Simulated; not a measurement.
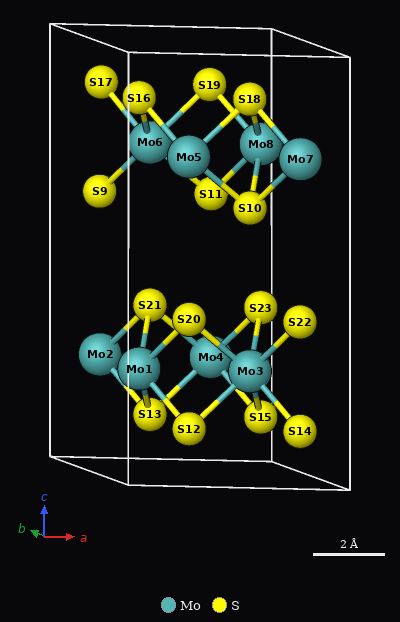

Fig. 1: The input geometry (ball-and-stick view of the cell of the calculation, seen slightly off an axis; atoms are numbered from 1 in the order of the input).

## Field-gradient calculation of Mo8S15 (charge +1) (part 1 of 2)

System: Mo8S15 (defect cell, 23 atoms in the cell, total charge +1).
Method: DFT, PBE, plane waves, PAW, spin-polarised.

Figures and captions count atoms from 1; the log counts them from 0 in places.

### Input file
```yaml
crystal:
  lattice:
    - [6.338, 0.0, 0.0]
    - [-3.169, 5.4888690092, 0.0]
    - [0.0, 0.0, 12.324]
  atoms:
    - { symbol: Mo, position: [0.166619577, 0.333380423, 0.2490092478] }
    - { symbol: Mo, position: [0.1665957211, 0.8333697934, 0.2488859613] }
    - { symbol: Mo, position: [0.6666302066, 0.3334042789, 0.2488859613] }
    - { symbol: Mo, position: [0.6666318209, 0.8333681791, 0.2488839738] }
    - { symbol: Mo, position: [0.3321372527, 0.1678627473, 0.7517352273], spin: 0.5 }
    - { symbol: Mo, position: [0.3321195753, 0.6640954459, 0.7517299412], spin: 0.5 }
    - { symbol: Mo, position: [0.8359045541, 0.1678804247, 0.7517299412], spin: 0.5 }
    - { symbol: Mo, position: [0.8333907605, 0.6666092395, 0.7535314694] }
    - { symbol: S, position: [0.1647637444, 0.8323136823, 0.6259276123] }
    - { symbol: S, position: [0.6676863177, 0.3352362556, 0.6259276123] }
    - { symbol: S, position: [0.6676904319, 0.8323095681, 0.625931591] }
    - { symbol: S, position: [0.333133339, 0.166866661, 0.1231119445] }
    - { symbol: S, position: [0.3331334717, 0.6664091354, 0.123111643] }
    - { symbol: S, position: [0.8335908646, 0.1668665283, 0.123111643] }
    - { symbol: S, position: [0.8332861376, 0.6667138624, 0.1230673282] }
    - { symbol: S, position: [0.1667146892, 0.3332853108, 0.8751770606] }
    - { symbol: S, position: [0.1742195398, 0.8370289819, 0.8780303299] }
    - { symbol: S, position: [0.6629710181, 0.3257804602, 0.8780303299] }
    - { symbol: S, position: [0.6629700542, 0.8370299458, 0.8780292408] }
    - { symbol: S, position: [0.3333163348, 0.1666836652, 0.3757143457] }
    - { symbol: S, position: [0.3333222033, 0.6667787116, 0.3757116402] }
    - { symbol: S, position: [0.8332212884, 0.1666777967, 0.3757116402] }
    - { symbol: S, position: [0.8332844306, 0.6667155694, 0.3757514135] }
magnetization:
  spin_polarized: true
total_charge: 1
kpoints:
  mp_grid: { grid: [4, 4, 2], shift: [0.5, 0.5, 0.5] }
scf:
  occupations: { method: fermi_dirac, width: 0.01 }
hamiltonian:
  xc: pbe
  pseudopotentials: { kind: paw }
output:
  forces: true
  stress: true
  populations: true
  efg:
    quadrupole_moments_barn: { Mo: -0.022, S: -0.0694 }
    contact_densities: true
```

Hardware: 4 threads of Intel Xeon (Granite Rapids), 64 GiB of memory available, shared host.

Launched with:
```bash
dft run input.yaml --threads 4 --pin off --max-ram 8192MiB --backend cpu --events-out ev --progress --plain --runs-dir out
```

### The program's output
```
Mo: output.efg is read without spin–orbit coupling, which moves field gradients at and beside such atoms by some per cent and up to a factor of two; PAW files take it under magnetization.noncollinear and magnetization.spin_orbit
Engine: dft, x86_64-unknown-linux-gnu
Pseudopotentials: kind: paw
Pseudopotential: Mo, paw, valence charge 14, recommended cutoff 420 eV (normal), Mo.paw
Pseudopotential: S, paw, valence charge 6, recommended cutoff 420 eV (normal), S.paw
Functional definition: PBE
  parameter kappa = 0.804
  parameter beta = 0.06672455060314922
  exchange = pbe_x(kappa = kappa, mu = beta*pi^2/3)
  correlation = pbe_c(beta = beta)
Crystal: 23 atoms, lattice volume = 428.733 Å³
Basis set: ecut = 420 eV, 8405 PW (Γ), exchange–correlation on 90×90×180 points (8 copies of the dense FFT grid, shifted against one another)
Bands: 125, of which v1, the nominal top of the filled ones, is band 101 counted from 1 (100 counted from 0)
Symmetry: 2 space group operations
Space group: Cm (ITA 8), of the structure as read, at distance tolerance 7.5e-5 Å
Magnetic group: BNS 8.32 (UNI 39), of the structure as read, at distance tolerance 7.5e-5 Å
k-points: 10 of 32 (time reversal used)
Non-local potential: Mo, projectors of the file, l = 0: 3, l = 1: 2, l = 2: 2, l = 3: 1
Non-local potential: S, projectors of the file, l = 0: 2, l = 1: 2, l = 2: 2
PAW form: soft (Blöchl's): semilocal exchange-correlation on the pseudo side does not see the compensation charge
PAW one-centre angular grid: Mo, 590 points (default); XC on 64 Gauss nodes
PAW one-centre angular grid: S, 110 points (default); XC on 64 Gauss nodes
Starting moments: Σ|m| = 1.5 μB on 3 of 23 sites
Initial wavefunctions: pseudopotential atomic-orbital guess
Functional: x = pbe(κ = 0.804, μ = 0.2195149727645171), c = pbe(β = 0.06672455060314922)
SCF iter   1: F=—  HF=-53215.938687 eV  |F-HF|=—  |Δ(HF+E_count)|=         —  Δρ=3.94e-2 (↑3.94e-2 ↓3.57e-2)  dr2=3.31e1  dr2_m=1.30e-1  M=0.001 μB ∫|m|=0.302 μB  β_m=0.30  ethr=3.10e-3  ⟨swp⟩=6.5  Hψ=9338  notcnv=0  defer=28
Mixer restart at iter 1: flushing history
preconditioner: auto → Resta (q_TF=auto, 2.405 Å⁻¹)  ε∞=7.6  [insulator: Δε(μ)=0.108 eV  Ē_g=8.187 eV  σ=0.010 eV  W_gap=0.99  n_scr=110 (ndim 8)  ℏωp=21.0 eV  f_vac=0.020  D(μ)=0.15/eV (n_scr^D=0)  ε∞_Penn≈7.6]
spin=Collinear: Resta preconditioning applied to the charge; magnetization (m = ρ↑ − ρ↓) channel mixes plain (no charge-response kernel on spin).
SCF iter   2: F=—  HF=-53210.035285 eV  |F-HF|=—  |Δ(HF+E_count)|=    5.90e0  Δρ=2.18e-2 (↑2.18e-2 ↓1.89e-2)  dr2=8.76e0  dr2_m=6.71e-2  M=0.002 μB ∫|m|=0.243 μB  β_m=0.42  ethr=3.10e-3  ⟨swp⟩=3.0  Hψ=4146  notcnv=0  defer=364
SCF iter   3: F=—  HF=-53207.818109 eV  |F-HF|=—  |Δ(HF+E_count)|=    2.22e0  Δρ=9.05e-3 (↑9.05e-3 ↓8.83e-3)  dr2=1.94e0  dr2_m=1.59e-2  M=0.000 μB ∫|m|=0.140 μB  β_m=0.58  ethr=3.10e-3  ⟨swp⟩=2.2  Hψ=3722  notcnv=0  defer=364
SCF iter   4: F=—  HF=-53207.505952 eV  |F-HF|=—  |Δ(HF+E_count)|=   3.12e-1  Δρ=3.67e-3 (↑3.67e-3 ↓3.61e-3)  dr2=4.75e-1  dr2_m=7.78e-4  M=0.017 μB ∫|m|=0.067 μB  β_m=0.59  ethr=9.64e-4  ⟨swp⟩=2.5  Hψ=3688  notcnv=0  defer=402
SCF iter   5: F=—  HF=-53207.467513 eV  |F-HF|=—  |Δ(HF+E_count)|=   3.84e-2  Δρ=1.96e-3 (↑1.93e-3 ↓1.96e-3)  dr2=1.63e-1  dr2_m=9.39e-5  M=0.000 μB ∫|m|=0.028 μB  β_m=0.57  ethr=2.37e-4  ⟨swp⟩=2.9  Hψ=3625  notcnv=0  defer=402
SCF iter   6: F=—  HF=-53207.455921 eV  |F-HF|=—  |Δ(HF+E_count)|=   1.16e-2  Δρ=7.12e-4 (↑7.12e-4 ↓7.01e-4)  dr2=1.54e-2  dr2_m=1.31e-5  M=0.001 μB ∫|m|=0.013 μB  β_m=0.78  ethr=8.13e-5  ⟨swp⟩=2.5  Hψ=3158  notcnv=0  defer=402
SCF iter   7: F=—  HF=-53207.463819 eV  |F-HF|=—  |Δ(HF+E_count)|=   7.90e-3  Δρ=2.66e-4 (↑2.63e-4 ↓2.66e-4)  dr2=4.10e-3  dr2_m=1.16e-6  M=-0.000 μB ∫|m|=0.001 μB  β_m=0.84  ethr=7.65e-6  ⟨swp⟩=2.0  Hψ=3754  notcnv=0  defer=402
SCF iter   8: F=—  HF=-53207.465249 eV  |F-HF|=—  |Δ(HF+E_count)|=   1.43e-3  Δρ=1.99e-4 (↑1.99e-4 ↓1.99e-4)  dr2=1.81e-3  dr2_m=3.77e-7  M=-0.000 μB ∫|m|=0.001 μB  β_m=0.79  ethr=2.04e-6  ⟨swp⟩=2.0  Hψ=3642  notcnv=0  defer=402
SCF iter   9: F=—  HF=-53207.465611 eV  |F-HF|=—  |Δ(HF+E_count)|=   3.62e-4  Δρ=1.25e-4 (↑1.25e-4 ↓1.24e-4)  dr2=7.71e-4  dr2_m=6.56e-8  M=-0.000 μB ∫|m|=0.001 μB  β_m=0.67  ethr=8.99e-7  ⟨swp⟩=2.0  Hψ=3470  notcnv=0  defer=402
SCF iter  10: F=—  HF=-53207.465657 eV  |F-HF|=—  |Δ(HF+E_count)|=   4.60e-5  Δρ=3.81e-5 (↑3.81e-5 ↓3.68e-5)  dr2=5.65e-5  dr2_m=2.77e-8  M=-0.000 μB ∫|m|=0.001 μB  β_m=0.83  ethr=3.84e-7  ⟨swp⟩=2.0  Hψ=3017  notcnv=0  defer=402
SCF iter  11: F=—  HF=-53207.465763 eV  |F-HF|=—  |Δ(HF+E_count)|=   1.06e-4  Δρ=2.80e-5 (↑2.80e-5 ↓2.79e-5)  dr2=4.57e-5  dr2_m=6.18e-9  M=-0.000 μB ∫|m|=0.000 μB  β_m=0.75  ethr=2.81e-8  ⟨swp⟩=2.0  Hψ=3824  notcnv=0  defer=402
SCF iter  12: F=—  HF=-53207.465773 eV  |F-HF|=—  |Δ(HF+E_count)|=   9.89e-6  Δρ=1.57e-5 (↑1.53e-5 ↓1.57e-5)  dr2=1.11e-5  dr2_m=1.18e-9  M=-0.000 μB ∫|m|=0.000 μB  β_m=0.75  ethr=2.28e-8  ⟨swp⟩=2.0  Hψ=3536  notcnv=0  defer=402
SCF iter  13: F=—  HF=-53207.465777 eV  |F-HF|=—  |Δ(HF+E_count)|=   4.54e-6  Δρ=5.75e-6 (↑5.60e-6 ↓5.75e-6)  dr2=1.39e-6  dr2_m=2.76e-10  M=-0.000 μB ∫|m|=0.000 μB  β_m=0.84  ethr=5.50e-9  ⟨swp⟩=2.0  Hψ=3439  notcnv=0  defer=402
SCF iter  14: F=—  HF=-53207.465779 eV  |F-HF|=—  |Δ(HF+E_count)|=   1.77e-6  Δρ=3.23e-6 (↑3.23e-6 ↓3.23e-6)  dr2=4.52e-7  dr2_m=8.63e-11  M=-0.000 μB ∫|m|=0.000 μB  β_m=0.83  ethr=6.92e-10  ⟨swp⟩=2.0  Hψ=3766  notcnv=0  defer=402
SCF iter  15: F=—  HF=-53207.465779 eV  |F-HF|=—  |Δ(HF+E_count)|=   1.80e-7  Δρ=2.75e-6 (↑2.75e-6 ↓2.73e-6)  dr2=3.51e-7  dr2_m=4.79e-11  M=0.000 μB ∫|m|=0.000 μB  β_m=0.70  ethr=2.25e-10  ⟨swp⟩=2.0  Hψ=3570  notcnv=0  defer=402
SCF iter  16: F=-53207.465779 eV  HF=-53207.465779 eV  |F-HF|=2.29e-8  |Δ(HF+E_count)|=   1.14e-8  Δρ=9.95e-7 (↑9.77e-7 ↓9.95e-7)  dr2=4.09e-8  dr2_m=1.23e-11  M=0.000 μB ∫|m|=0.000 μB  ethr=4.98e-11  ⟨swp⟩=9.4  Hψ=10847  notcnv=0
SCF 1 converged in 16 iterations: F = -53207.465779 eV  dr2 = 4.09e-8
  greatest PAW one-centre occupation: 0.998 electrons in one spin orbital (limit 2), on the Mo atom at site 6 (counted from 0), in its partial waves of l = 0
```

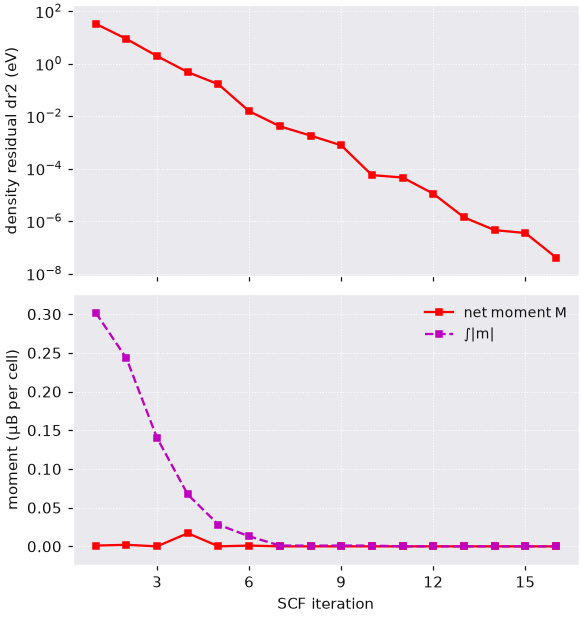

Fig. 2: Convergence of the self-consistent field: density residual dr2 and magnetic moment against the SCF iteration. The residual falls at every step. The net moment stays at 0.0 μB per cell, and ∫|m| falls to zero.

```
WARN: the starting moments were not kept: the SCF closed with an absolute magnetisation of 1.5e-5 μB, where they sum to 1.5 μB in size (3 sites). That is at most 0.1 of that sum. Measured as dr2_m measures the in/out step, that magnetisation stands 8.3e-12 eV from none, at or under the dr2_threshold of 1.0e-7 eV: it is no larger than a step whose dr2_m would equal this threshold. The system may hold no moment; this SCF shows only that its start led to no more than that. To try another start: raise the starting moments (crystal.atoms[].spin, magnetization.per_species, magnetization.initial_magnetization, or on a non-collinear deck that types none of these the spinor_matrix: blocks that start its atoms; where the total moment is fixed, keep their sum and leave initial_magnetization as it is; typed ones take the place of any that the run laid by itself, positive ones on a crystal's lanthanoids without a Hubbard term where scf.initial_density.shell_occupations: [] is typed) or, if the notice of its spin-set hold's release reads "site moments contracting" or "site moments show no strong build", lengthen the hold (scf.mixing.spin_hold: { on: { confirm: 4 } }). Each may lead to a state that holds a moment. A second SCF, from the converged charge density, with the starting moments and any scf.initial_density.shell_occupations laid on it anew, would have followed, and was not run: the deck does not ask for one (magnetization.retry_lost_moments is false, the default). To let it run, set magnetization.retry_lost_moments: true and run the deck again, where that key's refused combinations let it; where memory then withholds it, that run's warning says so.
SCF converged after 16 iterations
Magnetization: 0.0000 μB (100.5000 up, 100.5000 down)
Absolute magnetization: 0.0000 μB (∫|ρ↑−ρ↓|, with the PAW one-centre terms)
Spin contamination: 0.0000 ħ² per cell (⟨S²⟩ above its minimum at these occupations)
Per-site moments (μB) at R_I (Å): [(-6.481808340714284e-8, 0.9890296592584225), (-5.389389473789921e-8, 0.9892580009805809), (-5.3893894778946214e-8, 0.9892580009805809), (-5.6136296602168046e-8, 0.9892498272315444), (2.1768265431352893e-6, 0.9772050962777797), (1.6198808412077674e-6, 0.9771616234497177), (1.6198808413486786e-6, 0.9771616234497176), (-8.426859938223833e-7, 0.9918288973204972), (-4.5946124843570336e-7, 0.9918288973204972), (-4.594612484168797e-7, 0.9918288973204975), (-4.664922651291806e-7, 0.9918630664795877), (2.688164274486599e-8, 0.9890296592584225), (2.1772099946246618e-8, 0.9890327024938541), (2.1772099977342792e-8, 0.9890327024938539), (2.0364054159263555e-8, 0.9892498272315444), (-6.585776374221842e-7, 0.9771616234497176), (-6.142477452847251e-7, 0.9867577582847868), (-6.142477452183663e-7, 0.9867577582847868), (-5.680227988860556e-7, 0.986800891618279), (-1.2852773436531209e-8, 0.9923222309227446), (-1.0184598445824682e-8, 0.9923215241198468), (-1.0184598464181433e-8, 0.9923215241198468), (-1.637343178930331e-8, 0.9927061458733154)]
Free energy (F): -53207.465779 eV
Harris-Foulkes:  -53207.465779 eV  (|F-HF|=2.29e-8)
Internal energy: -53207.464505 eV  (E = F + TS)
E sigma→0 (E₀):  -53207.465142 eV
Entropy (-TS):   -0.001274 eV (-0.055 meV/atom)
Fermi energy:    9.821866 eV
--- Per-component energies (eV) ---
  E_band       = -1383.855479
  E_kinetic    = 5116.542961
  E_local      = -16220.277933  (includes V_loc(G=0)·N_el)
  E_nonlocal   = 1562.614493
  E_hartree    = 6255.638762
  E_xc         = -2916.614299
  E_vxc        = -3133.775838  (∫ρ·V_xc dr)
  E_paw        = -34610.524299  (= ΣΔE_a)
  E_vpaw       = -1220.229228  (= ΣTr[D̂ρ^β])
  E_aug_tail   = 0.000323  (compensation charges beyond the density's cutoff)
  E_ewald      = -12394.844512
  E_smearing   = -0.001274  (= −TS)
  E_closure    = -0.000000  (closes the sum)
  E_deformation_potential = 16.498311  (in the stress; not in F)
  Σ components = -53207.465779   (vs F -53207.465779, Δ=0.00e0)
--- Forces (eV/Å), atoms counted from 1 ---
  atom   1  Mo     0.01497996    -0.00864869     0.06239496
  atom   2  Mo     0.02274667    -0.00520667     0.07321466
  atom   3  Mo     0.01588245    -0.01709586     0.07321466
  atom   4  Mo     0.00732388    -0.00422844     0.07120573
  atom   5  Mo    -0.03110979     0.01796124    -0.17520012
  atom   6  Mo    -0.02546360    -0.08271973    -0.19183260
  atom   7  Mo     0.05890559     0.06341199    -0.19183260
  atom   8  Mo    -0.00177130     0.00102266    -0.16405670
  atom   9  S     -0.00145540     0.01768126     0.07312758
  atom  10  S     -0.01604012    -0.00758022     0.07312758
  atom  11  S      0.00540474    -0.00312043     0.06885977
  atom  12  S     -0.00337839     0.00195051    -0.03609933
  atom  13  S     -0.01032547     0.01320613    -0.03600581
  atom  14  S     -0.01659958     0.00233905    -0.03600581
  atom  15  S     -0.01030072     0.00594713    -0.03716940
  atom  16  S     -0.00159294     0.00091969     0.18559257
  atom  17  S      0.00738512     0.00607137     0.08630573
  atom  18  S     -0.00156540    -0.00943138     0.08630573
  atom  19  S      0.01301727    -0.00751552     0.09205808
  atom  20  S      0.00155601    -0.00089836    -0.02338554
  atom  21  S     -0.00651845     0.01201962    -0.02052153
  atom  22  S     -0.01366853    -0.00036467    -0.02052153
  atom  23  S     -0.00742126     0.00428467    -0.01279504
  max |Σ_I F_I| component: 1.89e-5 eV/Å
--- Stress (GPa, compression-positive) ---
        0.984737      -0.030265       0.017474
       -0.030265       0.949790      -0.010089
        0.017474      -0.010089       2.244946
  P = ⅓ Tr σ = 1.3932 GPa (13.932 kbar)
```

Time and hardware: the run behind this (23 atoms in its input) took 34 s of wall time on 4 threads of Intel Xeon 6975P-C (Granite Rapids). The machine was shared, so the time is rough. The program was a development build.
